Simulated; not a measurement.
# LaRhSi3 (I4mm): from the first guess to the electronic structure, part 2 of 2

Task: find the zero-pressure cell of LaRhSi3 (I4mm) and describe its electrons.

DFT r²SCAN, scalar-relativistic, plane waves, PAW (the target; the first runs use scalar-relativistic PBE). The steps go on from the part before.

### Step 7. A single point with the electronic structure

input.yaml

```yaml
crystal:
  lattice:
    - [-2.1352029583, 2.1352029583, 4.9377633435]
    - [2.1352029583, -2.1352029583, 4.9377633435]
    - [2.1352029583, 2.1352029583, -4.9377633435]
  atoms:
    - { symbol: La, position: [0.9995572679, 0.9995572679, 0.0] }
    - { symbol: Si, position: [0.4119591463, 0.4119591463, 0.0] }
    - { symbol: Si, position: [0.2619303641, 0.7619303641, 0.5] }
    - { symbol: Si, position: [0.7619303641, 0.2619303641, 0.5] }
    - { symbol: Rh, position: [0.6546218476, 0.6546218476, 0.0] }
basis:
  ecutwfc: 500
  ecutrho_ratio: 4
kpoints:
  mp_grid: { grid: [14, 14, 14] }
  band_path:
    path:
      - [[0.0, 0.0, 0.0], [0.0, 0.0, 0.5], [0.25, 0.25, 0.25], [0.0, 0.5, 0.0], [0.0, 0.0, 0.0], [0.5, 0.5, -0.5], [0.29674744, 0.70325256, -0.29674744]]
      - [[-0.29674744, 0.29674744, 0.29674744], [0.0, 0.0, 0.0]]
      - [[0.0, 0.0, 0.5], [-0.09349487, 0.09349487, 0.5]]
      - [[0.5, 0.5, -0.09349487], [0.5, 0.5, -0.5]]
    npoints: 14
hamiltonian:
  xc: r2scan
scf:
  occupations: { method: gaussian, width: 0.05 }
  n_extra_bands: 18
output:
  forces: true
  stress: true
  eigenvalues: true
  populations: true
  hubbard: { sites: [{ species: La, l: f }] }
  dos: { projected: true, de: 0.02, nscf_kmesh: { grid: [21, 21, 21] } }
  bader: true
```

The run is started by

```sh
$ dft run input.yaml --threads 4 --pin off --max-ram 10240MiB --backend cpu --events-out ev --progress --plain --runs-dir out
```

What it wrote:

```text
Warning: RAYON_NUM_THREADS=4 ignored (pool sized by the plan → 4); use --threads N
La: projections on atomic orbitals take those of the free atom [Kr 4d10] 4f0 5s2 5p6 5d1 6s2, of charge +0.00 (hamiltonian.pseudopotentials.projection_atoms); the dataset's partial waves leave at most 1.9e-5 of an orbital's norm unspanned inside its sphere
scf.n_extra_bands = 18 over 20 filled bands (N_el = 40.0): the run solves 38 bands
Engine: dft, aarch64-unknown-linux-gnu
Pseudopotentials: kind: paw
Pseudopotential: La, paw, valence charge 11, recommended cutoff 500 eV (meta_gga), La.paw
Pseudopotential: Si, paw, valence charge 4, recommended cutoff 500 eV (meta_gga), Si.paw
Pseudopotential: Rh, paw, valence charge 17, recommended cutoff 500 eV (meta_gga), Rh.paw
Functional definition: r2SCAN
  parameter k0 = 0.174
  parameter k1 = 0.065
  parameter a1 = 4.9479
  exchange = r2scan_x(k0 = k0, k1 = k1, a1 = a1)
  correlation = r2scan_c
Crystal: 5 atoms, lattice volume = 90.047 Å³
Basis set: ecut = 500 eV, 2291 PW (Γ), exchange–correlation on 180×180×180 points (64 copies of the dense FFT grid, shifted against one another)
Bands: 38, of which v1, the nominal top of the filled ones, is band 20 counted from 1 (19 counted from 0)
Symmetry: 8 space group operations
Space group: I4mm (ITA 107), of the structure as read, at distance tolerance 4.5e-5 Å
k-points: 244 of 2744 (time reversal used)
Non-local potential: La, projectors of the file, l = 0: 3, l = 1: 2, l = 2: 2, l = 3: 3
Non-local potential: Si, projectors of the file, l = 0: 2, l = 1: 2, l = 2: 2
Non-local potential: Rh, projectors of the file, l = 0: 3, l = 1: 2, l = 2: 2, l = 3: 1
PAW form: soft (Blöchl's): semilocal exchange-correlation on the pseudo side does not see the compensation charge
PAW frozen core: La, regenerated for the run's functional (the file was generated under x = pbe(κ = 0.804, μ = 0.2195149727645171), c = pbe(β = 0.06672455060314922))
PAW frozen core: Si, regenerated for the run's functional (the file was generated under x = pbe(κ = 0.804, μ = 0.2195149727645171), c = pbe(β = 0.06672455060314922))
PAW frozen core: Rh, regenerated for the run's functional (the file was generated under x = pbe(κ = 0.804, μ = 0.2195149727645171), c = pbe(β = 0.06672455060314922))
PAW one-centre angular grid: La, 974 points (default); XC on 160 Gauss nodes
PAW one-centre angular grid: Si, 302 points (default); XC on 160 Gauss nodes
PAW one-centre angular grid: Rh, 590 points (default); XC on 160 Gauss nodes
Initial density: superposition of atomic densities (neutral atoms: chi_scale 0, normalization atom), corrected by the library's trained network
Initial wavefunctions: pseudopotential atomic-orbital guess
Functional: x = r2scan, c = r2scan; τ floored in thin density (d = 2e-4 eV/Å³)
SCF iter   1: F=—  HF=-14601.393068 eV  |F-HF|=—  |Δ(HF+E_count)|=         —  Δρ=9.08e-3  dr2=1.45e-1  dr2_τ=4.04e-2  ethr=1.77e-3  ⟨swp⟩=5.7  Hψ=41696  notcnv=0  defer=222
preconditioner: auto → Kerker (q_TF=auto, 2.383 Å⁻¹)  [metal: Δε(μ)=0.014 eV  Ē_g=11.081 eV  σ=0.050 eV  W_gap=0.16  n_scr=14 (ndim 8)  ℏωp=21.4 eV  f_vac=0.000  D(μ)=1.38/eV (n_scr^D=10)]
SCF iter   2: F=—  HF=-14601.472572 eV  |F-HF|=—  |Δ(HF+E_count)|=   7.95e-2  Δρ=5.68e-3  dr2=2.99e-2  dr2_τ=3.91e-3  ethr=3.64e-4  ⟨swp⟩=3.0  Hψ=16755  notcnv=0  defer=2622
SCF iter   3: F=—  HF=-14601.470570 eV  |F-HF|=—  |Δ(HF+E_count)|=   2.00e-3  Δρ=2.51e-3  dr2=1.14e-2  dr2_τ=2.43e-4  ethr=7.49e-5  ⟨swp⟩=3.1  Hψ=12957  notcnv=0  defer=2622
SCF iter   4: F=—  HF=-14601.469740 eV  |F-HF|=—  |Δ(HF+E_count)|=   8.31e-4  Δρ=7.29e-4  dr2=5.02e-4  dr2_τ=2.53e-5  ethr=2.85e-5  ⟨swp⟩=2.4  Hψ=11731  notcnv=0  defer=2622
SCF iter   5: F=—  HF=-14601.469848 eV  |F-HF|=—  |Δ(HF+E_count)|=   1.08e-4  Δρ=2.50e-4  dr2=1.25e-4  dr2_τ=3.58e-6  ethr=1.25e-6  ⟨swp⟩=2.0  Hψ=12323  notcnv=0  defer=2622
SCF iter   6: F=—  HF=-14601.469851 eV  |F-HF|=—  |Δ(HF+E_count)|=   3.34e-6  Δρ=6.09e-5  dr2=4.62e-6  dr2_τ=1.72e-7  ethr=3.12e-7  ⟨swp⟩=2.0  Hψ=10192  notcnv=0  defer=2622
SCF iter   7: F=—  HF=-14601.469794 eV  |F-HF|=—  |Δ(HF+E_count)|=   5.76e-5  Δρ=2.01e-5  dr2=7.05e-7  dr2_τ=2.06e-8  ethr=1.15e-8  ⟨swp⟩=2.4  Hψ=12996  notcnv=0  defer=2622
SCF iter   8: F=-14601.469794 eV  HF=-14601.469794 eV  |F-HF|=3.26e-8  |Δ(HF+E_count)|=   2.39e-8  Δρ=5.44e-6  dr2=6.72e-8  dr2_τ=6.09e-10  ethr=2.50e-10  ⟨swp⟩=8.1  Hψ=48629  notcnv=0
SCF 1 converged in 8 iterations: F = -14601.469794 eV  dr2 = 6.72e-8
NSCF: frozen V_eff on 130 k-points
NSCF: frozen V_eff on 726 k-points
SCF converged after 8 iterations
Free energy (F): -14601.469794 eV
Harris-Foulkes:  -14601.469794 eV  (|F-HF|=3.26e-8)
Internal energy: -14601.467874 eV  (E = F + TS)
E sigma→0 (E₀):  -14601.468834 eV
Entropy (-TS):   -0.001919 eV (-0.384 meV/atom)
Fermi energy:    13.001190 eV
--- Per-component energies (eV) ---
  E_band       = -208.139281
  E_kinetic    = 893.024503
  E_local      = -3070.091268  (includes V_loc(G=0)·N_el)
  E_nonlocal   = 521.059316
  E_hartree    = 1193.776100
  E_xc         = -507.840364
  E_vxc        = -631.258263  (∫ρ·V_xc dr)
  E_paw        = -10599.857133  (= ΣΔE_a)
  E_vpaw       = -344.690110  (= ΣTr[D̂ρ^β])
  E_aug_tail   = 0.000680  (compensation charges beyond the density's cutoff)
  E_vtau       = 36.263450  (kinetic-family band-sum trace: ∫τ·v_τ [+ j·A + Jᵃ·Aᵃ] dr)
  E_ewald      = -3031.008961
  E_core_change = -0.530746  (= ΣΔE_core)
  E_smearing   = -0.001919  (= −TS)
  E_closure    = -0.000000  (closes the sum)
  Σ components = -14601.469794   (vs F -14601.469794, Δ=0.00e0)
--- Forces (eV/Å), atoms counted from 1 ---
  atom   1  La     0.00000000     0.00000000    -0.00711992
  atom   2  Si    -0.00000000     0.00000000    -0.00336994
  atom   3  Si    -0.00000000    -0.00000000     0.00599700
  atom   4  Si     0.00000000    -0.00000000     0.00599700
  atom   5  Rh    -0.00000000    -0.00000000    -0.00150622
  max |Σ_I F_I| component: 2.09e-6 eV/Å
--- Stress (GPa, compression-positive) ---
       -0.001058       0.000000      -0.000000
        0.000000      -0.001058       0.000000
       -0.000000      -0.000000      -0.031134
  P = ⅓ Tr σ = -0.0111 GPa (-0.111 kbar)
--- Band table (eV; the first three rows and the last of 244) ---
  k-point 0: bands = ["-68.0066", "-35.1417", "-35.1417", "-35.1172", "-20.5499", "-4.1008", "-3.8351", "-3.8351", "0.7952", "6.1927", "6.3726", "7.7153", "7.7153", "9.2165", "9.6135", "9.8370", "10.3165", "11.1778", "11.1778", "13.2237", "13.2237", "14.3235", "14.5990", "15.4016", "15.5651", "15.5651", "15.8439", "15.9587", "16.2957", "16.2966", "16.2966", "17.6034", "17.6034", "18.2239", "19.1697", "19.1697", "19.7505", "19.7827"]
  k-point 1: bands = ["-68.0066", "-35.1418", "-35.1418", "-35.1172", "-20.5480", "-4.0964", "-3.8612", "-3.8499", "0.8999", "6.1307", "6.1901", "7.6049", "7.8373", "9.3556", "9.7894", "9.8221", "10.2272", "11.2504", "11.3336", "12.6146", "13.0416", "14.4240", "14.7980", "15.4936", "15.5470", "15.5526", "15.8538", "15.9708", "16.0805", "16.3541", "16.7938", "17.3832", "17.5611", "18.0838", "19.1090", "19.1796", "19.7305", "20.0767"]
  k-point 2: bands = ["-68.0065", "-35.1421", "-35.1421", "-35.1171", "-20.5428", "-4.0859", "-3.9256", "-3.8913", "1.1950", "5.6429", "6.1341", "7.4796", "8.0719", "9.4877", "9.6754", "10.0995", "10.2222", "11.3072", "11.4896", "11.9631", "12.7854", "14.5513", "15.1558", "15.4960", "15.4980", "15.5751", "15.8730", "15.9901", "16.0053", "16.5599", "16.8901", "17.2197", "17.4603", "18.0050", "19.0177", "19.0495", "19.8178", "21.0888"]
  k-point 243: bands = ["-68.0066", "-35.1417", "-35.1417", "-35.1173", "-20.5472", "-4.2899", "-3.8421", "-3.8421", "1.7227", "4.8854", "6.0587", "8.1537", "8.1537", "8.3687", "9.9045", "10.3855", "10.3855", "10.6292", "12.8393", "13.8752", "13.8752", "14.6209", "14.8299", "15.2236", "15.4143", "15.5660", "15.5660", "15.5888", "15.9618", "15.9618", "16.1784", "16.8120", "16.8120", "17.2707", "17.6030", "18.4126", "18.9193", "18.9193"]
--- Löwdin populations: 5 sites ---
  site symbol       q [e]
     0     La     10.8272
     1     Si      4.0496
     2     Si      3.9693
     3     Si      3.9693
     4     Rh     16.8747
  spilling = 0.007744 (of n_electrons = 40.000000)
--- Bader charges: 5 sites ---
  site symbol  charge [e]  shift [e]
     0     La      1.5406     0.0000
     1     Si     -0.3902     0.0025
     2     Si      0.1380     0.0013
     3     Si      0.1380     0.0013
     4     Rh     -1.4264     0.0051
  estimated error of the sums over rays = 1.1e-3 e
--- Occupation matrices: 1 shell (Löwdin-built; ε = 2.00e-2, provisional) ---
  La0 f_4F: site group C4v (4mm)
  La0 f_4F -      Tr n = 0.1208  λ = 0.009 0.009 0.018 0.020 0.020 0.022 0.023  [7× z3 0.14 E(0.57)]
  Tr n, λ and their labels are of the run-group-symmetrised matrices; stabiliser: 16 of 16 elements of G0×{1,Θ} (closed), max defect 6.6e-17 at τ = 4.2e-3
```

It took 2.4 min on 4 threads of Arm Neoverse V2, shared host; peak memory 2.1 GiB.

Result: volume 18.009 Å³/atom, pressure -0.01 GPa, metallic.

Band energies at the corners of the path (eV from the Fermi level), the three nearest on each side:

```tsv
point	filled	empty
Γ	-2.69 -1.82 -1.82	0.22 0.22 1.32
X	-2.79 -2.32 -1.95	2.12 2.30 2.50
P	-2.61 -2.61 -2.01	1.55 2.38 2.38
N	-1.39 -0.58 -0.02	1.65 1.92 2.50
M	-2.62 -2.37 -0.16	0.87 0.87 1.62
S	-2.13 -1.30 -0.33	0.59 1.92 2.26
S0	-2.13 -1.30 -0.33	0.59 1.92 2.26
R	-2.40 -2.26 -1.65	1.87 2.30 2.39
G	-2.40 -2.26 -1.65	1.87 2.30 2.39
```

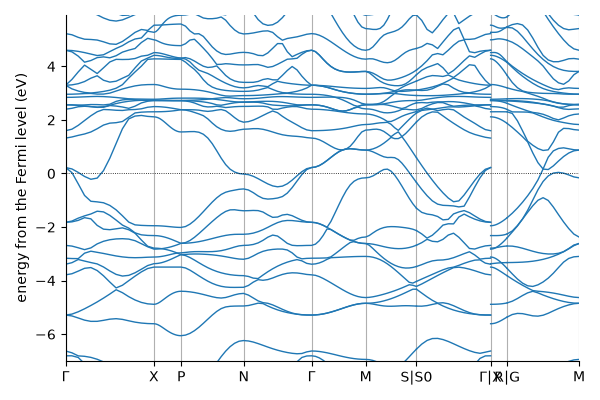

Bands along the path. Levels are joined in order of energy over 14 intervals a leg, so crossings can look like kinks. Deeper bands lie below the window.

States per cell in windows of 1 eV (zero at the Fermi level), total and by projection:

```tsv
from	to	total	La 4f	Si 3p	Rh 4d	La 5d	Si 3s
-7	-6	0.97	0.01	0.18	0.17	0.07	0.48
-6	-5	1.45	0.01	0.79	0.42	0.08	0.05
-5	-4	4.05	0.02	1.54	2.01	0.22	0.09
-4	-3	3.72	0.02	0.98	2.24	0.22	0.08
-3	-2	4.24	0.04	1.35	2.04	0.46	0.16
-2	-1	2.82	0.06	1.12	0.79	0.54	0.15
-1	0	1.65	0.08	0.67	0.35	0.28	0.15
0	1	1.52	0.13	0.59	0.23	0.32	0.12
1	2	2.29	0.47	0.54	0.21	0.68	0.16
2	3	11.39	8.59	0.76	0.37	1.05	0.25
3	4	7.07	3.77	1.05	0.21	1.25	0.44
4	5	4.06	0.48	1.14	0.15	1.36	0.42
```

Below -7 eV the file holds 3.3 more states, down to its end at -10 eV.

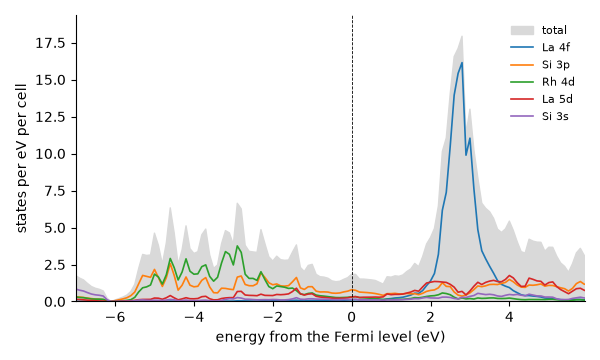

Total and projected density of states, in bins of 0.1 eV; the range shown is -7 to 5.918 eV.

The projection uses the shells of the potentials' files: it has no valence p orbitals on Rh, so such weight is missing from the shares.

### Step 8. Summary of results

What follows sums up all 2 parts.

| quantity | value |
| --- | --- |
| space group | I4mm (No. 107) |
| conventional cell | a = 4.270 Å, b = 4.270 Å, c = 9.876 Å, α = 90.00°, β = 90.00°, γ = 90.00° |
| volume | 18.009 Å³/atom |
| pressure | -0.01 GPa |
| gap | none (metal) |
| states at the Fermi level | 1.9 per eV per cell |
| Bader charges | La +1.54; Si -0.39, +0.14; Rh -1.43 e |

In words: The volume stayed near 18.01 Å³/atom, where the pressure is zero within 0.01 GPa. It comes out metallic; the largest share of the states at the Fermi level is Si 3p (45 % of the projected weight). The Bader partition leaves La most positive, at +1.54 e. Measured lattice constant a of LaRhSi3: 4.2694 Å (300 K; powder; “Specific heat and \muSR study on the noncentrosymmetric superconductor LaRhSi3”, 2011, arxiv:1108.0193). This calculation gives 4.270 Å (0.0 %). The calculation is for 0 K without zero-point motion. A measured lattice constant c of LaRhSi3 is 9.8357 Å (300 K; powder; “Specific heat and \muSR study on the noncentrosymmetric superconductor LaRhSi3”, 2011, arxiv:1108.0193); the calculated 9.876 Å misses it by +0.4 %.
